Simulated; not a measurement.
# InH4+ (quintet): one geometry, many settings

What do other methods and options give for InH4+ (quintet) at this geometry, and how long do they take?

Program: an electronic-structure code, Gaussian basis. Level of theory: the settings change from run to run. These are calculated values, not measurements.

6 further runs of the same task are left out: 2 that didn't finish, 4 set aside as unsound or not needed. Runs told in other sessions of the task aren't counted.

### 1 The geometry

The geometry is a PBE0/def2-TZVP stationary point (not a proven minimum) of the parent state, kept for this charge and spin. No spin-orbit coupling is included. Elements past krypton take def2 core potentials.

5 atoms, charge 1, spin multiplicity 5.

Atoms are counted from 1 here; the program's logs count them from 0.

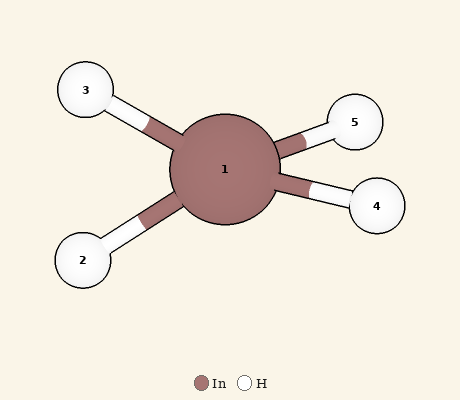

The structure; indium brown, hydrogen white; atoms are numbered from 1 in the order of the file.

### 2 MP2 on UHF/def2-SVP

Input file in.yaml:

```yaml
crystal:
  periodic: [false, false, false]
  atoms:
    - {symbol: In, position_ang: [0.000000, 0.000000, 0.000000]}
    - {symbol: H, position_ang: [0.701384, 0.715322, 1.492890]}
    - {symbol: H, position_ang: [-0.709117, -0.705291, 1.494010]}
    - {symbol: H, position_ang: [-0.706435, 0.700227, -1.497657]}
    - {symbol: H, position_ang: [0.714168, -0.710258, -1.489243]}
basis:
  gaussian: {orbitals: def2-SVP}
total_charge: 1
magnetization: {spin_polarized: true, initial_magnetization: 4}
correlation: {method: mp2, electrons: outside_noble_gas}
accuracy: high
scf: {lower_state_search: light}
output: {forces: true}
```

Run with:

```console
dft run in.yaml --threads 1 --pin off --events-out ev --progress --plain --max-ram 2393MiB
```

Output:

```text
Functional definition: HF
  name "HF"
  cite "Fock, Z. Phys. 61, 126 (1930) doi:10.1007/BF01340294"
  parent pbe
  exchange = exact_x
  correlation = 0
1125 factors; integrals over basis functions are off by at most 2.2e-9 eV
mean field evaluation 1: about -5192.0765 eV, gradient 7.1e0 eV
mean field evaluation 2: about -5192.0996 eV, gradient 7.1e0 eV
mean field evaluation 4: about -5192.9029 eV, gradient 7.3e-1 eV
mean field evaluation 8: about -5192.9147 eV, gradient 1.4e-3 eV
mean field evaluation 16: about -5192.9147 eV, gradient 4.8e-5 eV
mean field evaluation 32: about -5192.9125 eV, gradient 2.1e-1 eV
mean field evaluation 64: about -5192.9161 eV, gradient 9.1e-2 eV
mean field evaluation 96: about -5192.9167 eV, gradient 1.5e-1 eV
mean field -5192.91788565 eV, -190.8362124113 hartree, gradient 9.9e-9 eV, S^2 6.027146; 8 other end points of the search recorded, 0 dependent functions left out
9 core orbitals not correlated: weight in the atoms' cores, before any rotation towards them, 0.982 or more for the frozen orbitals, at most 0.018 for the correlated occupied ones
reference -5192.91788565 eV, -190.8362124113 hartree; 5, 1 occupied and 32, 36 virtual orbitals, 1125 factors
second order -1.13871096 eV of doubles, -0.00000000 eV of singles
the calculation of the forces begins
WARN: the results are in doubt because the forces break the atoms' symmetry
Total energy: -5194.05659661 eV, -190.8780592674 hartree
Atom 0 at     0.000000     0.000000     0.000000 Å, force    -0.802210     0.797137     0.807925 eV/Å
Atom 1 at     0.701384     0.715322     1.492890 Å, force     1.813849     0.461275     3.159441 eV/Å
Atom 2 at    -0.709117    -0.705291     1.494010 Å, force    -0.445817    -1.814590     3.161234 eV/Å
Atom 3 at    -0.706435     0.700227    -1.497657 Å, force    -1.753803     1.736874    -5.642637 eV/Å
Atom 4 at     0.714168    -0.710258    -1.489243 Å, force     1.187981    -1.180695    -1.485963 eV/Å
Dipole moment:     0.258451    -0.256685    -0.092515 e Å
In doubt: the forces break the atoms' symmetry
```

Run time: 3.2 s. Hardware: 1 thread of Arm Neoverse V1, shared host.

From the report: ⟨S²⟩ of the determinant 6.027 (pure quintet: 6.00). Mind the lines of doubt at the end of the log.

### 3 CCSD on UHF/def2-SVP

Edit in.yaml of step 2 so:

```diff
@@ -12,5 +12,2 @@
 magnetization: {spin_polarized: true, initial_magnetization: 4}
-correlation: {method: mp2, electrons: outside_noble_gas}
-accuracy: high
-scf: {lower_state_search: light}
-output: {forces: true}
+correlation: {method: ccsd, electrons: valence, diis_vectors: 4}
```

Same command.

Output:

```text
Functional definition: HF
  name "HF"
  cite "Fock, Z. Phys. 61, 126 (1930) doi:10.1007/BF01340294"
  parent pbe
  exchange = exact_x
  correlation = 0
543 factors; integrals over basis functions are off by at most 4.8e-4 eV
mean field evaluation 1: about -5192.0827 eV, gradient 7.1e0 eV
mean field evaluation 2: about -5192.0997 eV, gradient 7.1e0 eV
mean field evaluation 4: about -5192.9025 eV, gradient 7.4e-1 eV
mean field evaluation 8: about -5192.9145 eV, gradient 1.7e-3 eV
mean field evaluation 16: about -5192.9163 eV, gradient 8.2e-2 eV
mean field evaluation 32: about -5192.9177 eV, gradient 5.8e-6 eV
mean field evaluation 64: about -5192.9176 eV, gradient 2.9e-2 eV
mean field evaluation 96: about -5192.6408 eV, gradient 2.4e0 eV
mean field evaluation 128: about -5191.8273 eV, gradient 1.6e-3 eV
mean field evaluation 160: about -5191.8273 eV, gradient 6.9e-4 eV
mean field evaluation 192: about -5191.8271 eV, gradient 4.4e-2 eV
mean field -5192.91772281 eV, -190.8362064271 hartree, gradient 6.0e-7 eV, S^2 6.027146; 12 other end points of the search recorded, 0 dependent functions left out
determinant -5192.91772281 eV, -190.8362064271 hartree, with singles and doubles -5195.55781088 eV, -190.9332278743 hartree
determinant -5192.91451506 eV, -190.8360885446 hartree, with singles and doubles -5195.56910457 eV, -190.9336429098 hartree
determinant -5191.82728186 eV, -190.7961334616 hartree, with singles and doubles -5194.36015642 eV, -190.8892148848 hartree
determinant -5189.46262022 eV, -190.7092337489 hartree, with singles and doubles -5192.71162386 eV, -190.8286324304 hartree
determinant -5189.45685158 eV, -190.7090217554 hartree, with singles and doubles -5192.75552519 eV, -190.8302457747 hartree
determinant -5192.91772281 eV, -190.8362064271 hartree, with singles and doubles -5195.57284944 eV, -190.9337805313 hartree
determinant -5192.91451506 eV, -190.8360885446 hartree, with singles and doubles -5195.57621983 eV, -190.9339043909 hartree
4 core orbitals not correlated: weight in the atoms' cores, before any rotation towards them, 1.000 or more for the frozen orbitals, at most 0.000 for the correlated occupied ones
reference -5192.91451506 eV, -190.8360885446 hartree; 10, 6 occupied and 32, 36 virtual orbitals, 543 factors
second order -2.02032405 eV of doubles, -0.00000000 eV of singles
cycle   1  -2.66170157 eV  change    3.2e-6 eV  update   3.0e-6
Total energy: -5195.57621663 eV, -190.9339042733 hartree
```

Wall time 6.5 s (1 thread of Arm Neoverse V1, shared host).

From the report: ⟨S²⟩ of the determinant 6.011 (pure quintet: 6.00); correlation -2.6617 eV; T1 0.018; largest double amplitude 0.11.

### 4 CCSDT(Q) on ROHF/def2-SVP

Edit in.yaml of step 3 so:

```diff
@@ -11,3 +11,4 @@
 total_charge: 1
-magnetization: {spin_polarized: true, initial_magnetization: 4}
-correlation: {method: ccsd, electrons: valence, diis_vectors: 4}
+magnetization: {spin_polarized: false, initial_magnetization: 4}
+correlation: {method: ccsdt_q, electrons: outside_noble_gas}
+accuracy: high
```

Launched as before.

Output:

```text
Functional definition: HF
  name "HF"
  cite "Fock, Z. Phys. 61, 126 (1930) doi:10.1007/BF01340294"
  parent pbe
  exchange = exact_x
  correlation = 0
1125 factors; integrals over basis functions are off by at most 2.2e-9 eV
mean field evaluation 1: about -5191.5547 eV, gradient 8.4e0 eV
mean field evaluation 2: about -5191.5777 eV, gradient 8.4e0 eV
mean field evaluation 4: about -5192.7417 eV, gradient 9.3e-1 eV
mean field evaluation 8: about -5192.7599 eV, gradient 1.1e-3 eV
mean field evaluation 16: about -5192.7369 eV, gradient 2.7e-1 eV
mean field evaluation 32: about -5191.1919 eV, gradient 2.0e-1 eV
mean field evaluation 64: about -5191.1694 eV, gradient 1.6e-1 eV
mean field -5192.75991746 eV, -190.8304071875 hartree, gradient 4.0e-8 eV, S^2 6.000000; 3 other end points of the search recorded, 0 dependent functions left out
mean field evaluation 96: about -5192.9142 eV, gradient 3.3e-1 eV
mean field evaluation 128: about -5192.9164 eV, gradient 8.4e-2 eV
determinant -5192.75991746 eV, -190.8304071875 hartree, with singles and doubles -5194.67355839 eV, -190.9007321945 hartree
determinant -5191.20824094 eV, -190.7733841272 hartree, with singles and doubles -5193.50435473 eV, -190.8577647526 hartree
9 core orbitals not correlated: weight in the atoms' cores, before any rotation towards them, 0.982 or more for the frozen orbitals, at most 0.017 for the correlated occupied ones
reference -5192.75991746 eV, -190.8304071875 hartree; 5, 1 occupied and 32, 36 virtual orbitals, 1125 factors
second order -1.22914051 eV of doubles, -0.10402647 eV of singles
cycle   1  -1.64016729 eV  change   -3.1e-1 eV  update   6.9e-2
cycle   2  -1.90017181 eV  change   -2.6e-1 eV  update   4.1e-2
cycle   3  -1.95019875 eV  change   -5.0e-2 eV  update   1.7e-2
cycle   4  -1.97324935 eV  change   -2.3e-2 eV  update   7.0e-3
cycle   5  -1.97425955 eV  change   -1.0e-3 eV  update   2.6e-3
cycle   6  -1.97475512 eV  change   -5.0e-4 eV  update   8.5e-4
cycle   7  -1.97536540 eV  change   -6.1e-4 eV  update   3.3e-4
cycle   8  -1.97521088 eV  change    1.5e-4 eV  update   1.2e-4
cycle   9  -1.97513928 eV  change    7.2e-5 eV  update   3.4e-5
cycle  10  -1.97516873 eV  change   -2.9e-5 eV  update   1.2e-5
cycle  11  -1.97516755 eV  change    1.2e-6 eV  update   4.9e-6
cycle  12  -1.97516613 eV  change    1.4e-6 eV  update   2.0e-6
cycle  13  -1.97516528 eV  change    8.5e-7 eV  update   5.6e-7
cycle  14  -1.97516544 eV  change   -1.6e-7 eV  update   2.0e-7
cycle  15  -1.97516536 eV  change    8.2e-8 eV  update   6.4e-8
cycle  16  -1.97516539 eV  change   -3.3e-8 eV  update   4.0e-8
cycle  17  -1.97516540 eV  change   -9.0e-9 eV  update   2.4e-8
cycle  18  -1.97516542 eV  change   -1.7e-8 eV  update   2.3e-8
cycle  19  -1.97516542 eV  change   -4.3e-9 eV  update   9.7e-9
cycle  20  -1.97516542 eV  change   6.6e-10 eV  update   3.8e-9
cycle  21  -1.97516542 eV  change    2.5e-9 eV  update   1.5e-9
cycle  22  -1.97516542 eV  change   9.5e-10 eV  update  6.3e-10
cycle  23  -1.97516542 eV  change   9.4e-11 eV  update  3.4e-10
perturbative correction -0.00120057 eV, -0.0000441200 hartree
Total energy: -5194.73628344 eV, -190.9030372978 hartree
```

Wall time 13 s (1 thread of Arm Neoverse V1, shared host).

From the report: correlation -1.9764 eV; T1 0.032; largest double amplitude 0.13.

### 5 HF (ROHF)/def2-SVP

Edit in.yaml of step 4 so:

```diff
@@ -12,3 +12,3 @@
 magnetization: {spin_polarized: false, initial_magnetization: 4}
-correlation: {method: ccsdt_q, electrons: outside_noble_gas}
-accuracy: high
+hamiltonian: {xc: hf}
+output: {orbitals: {seedname: orbitals}}
```

Launched as before.

Output:

```text
Functional definition: HF
  name "HF"
  cite "Fock, Z. Phys. 61, 126 (1930) doi:10.1007/BF01340294"
  parent pbe
  exchange = exact_x
  correlation = 0
543 factors; integrals over basis functions are off by at most 4.8e-4 eV
mean field evaluation 1: about -5191.5612 eV, gradient 8.4e0 eV
mean field evaluation 2: about -5191.5782 eV, gradient 8.4e0 eV
mean field evaluation 4: about -5192.7416 eV, gradient 9.3e-1 eV
mean field evaluation 8: about -5192.7598 eV, gradient 1.0e-3 eV
mean field evaluation 16: about -5192.6182 eV, gradient 1.4e0 eV
mean field evaluation 32: about -5192.7590 eV, gradient 2.6e-1 eV
mean field -5192.75975595 eV, -190.8304012522 hartree, gradient 2.6e-5 eV, S^2 6.000000; 0 other end points of the search recorded, 0 dependent functions left out
reference -5192.75975595 eV, -190.8304012522 hartree; 14, 10 occupied and 32, 36 virtual orbitals, 543 factors
Total energy: -5192.75975595 eV, -190.8304012522 hartree
```

Wall time 0.48 s (1 thread of Arm Neoverse V1, shared host).

### 6 NEVPT2(6,7)/def2-mTZVP

Edit in.yaml of step 5 so:

```diff
@@ -9,6 +9,6 @@
 basis:
-  gaussian: {orbitals: def2-SVP}
+  gaussian: {orbitals: def2-mTZVP}
 total_charge: 1
 magnetization: {spin_polarized: false, initial_magnetization: 4}
-hamiltonian: {xc: hf}
-output: {orbitals: {seedname: orbitals}}
+correlation: {method: sc_nevpt2, electrons: outside_noble_gas, active_space: {window: {electrons: 6, orbitals: 7}}}
+scf: {lower_state_search: light}
```

The command is unchanged.

Output:

```text
Functional definition: HF
  name "HF"
  cite "Fock, Z. Phys. 61, 126 (1930) doi:10.1007/BF01340294"
  parent pbe
  exchange = exact_x
  correlation = 0
583 factors; integrals over basis functions are off by at most 1.6e-4 eV
mean field evaluation 1: about -5191.5091 eV, gradient 8.3e0 eV
mean field evaluation 2: about -5191.5752 eV, gradient 8.4e0 eV
mean field evaluation 4: about -5192.7953 eV, gradient 1.0e0 eV
mean field evaluation 8: about -5192.8233 eV, gradient 8.2e-2 eV
mean field -5192.82338809 eV, -190.8327396900 hartree, gradient 3.6e-6 eV, S^2 6.000000; 0 other end points of the search recorded, 0 dependent functions left out
reference -5192.82338809 eV, -190.8327396900 hartree; 14, 10 occupied and 34, 38 virtual orbitals, 583 factors
state -5193.77440000 eV, -190.8676887333 hartree
state -5193.77440000 eV, -190.8676887333 hartree; corrected -5194.38262879 eV, -190.8900407291 hartree
Total energy: -5194.38262879 eV, -190.8900407291 hartree
```

It took 1.1 s on 1 thread of Arm Neoverse V1, shared host.

From the report: 36 determinants; active occupations 1.90, 1.01, 1.01, 1.01, 0.95, 0.05, 0.05.

[end of part 1 of 2]
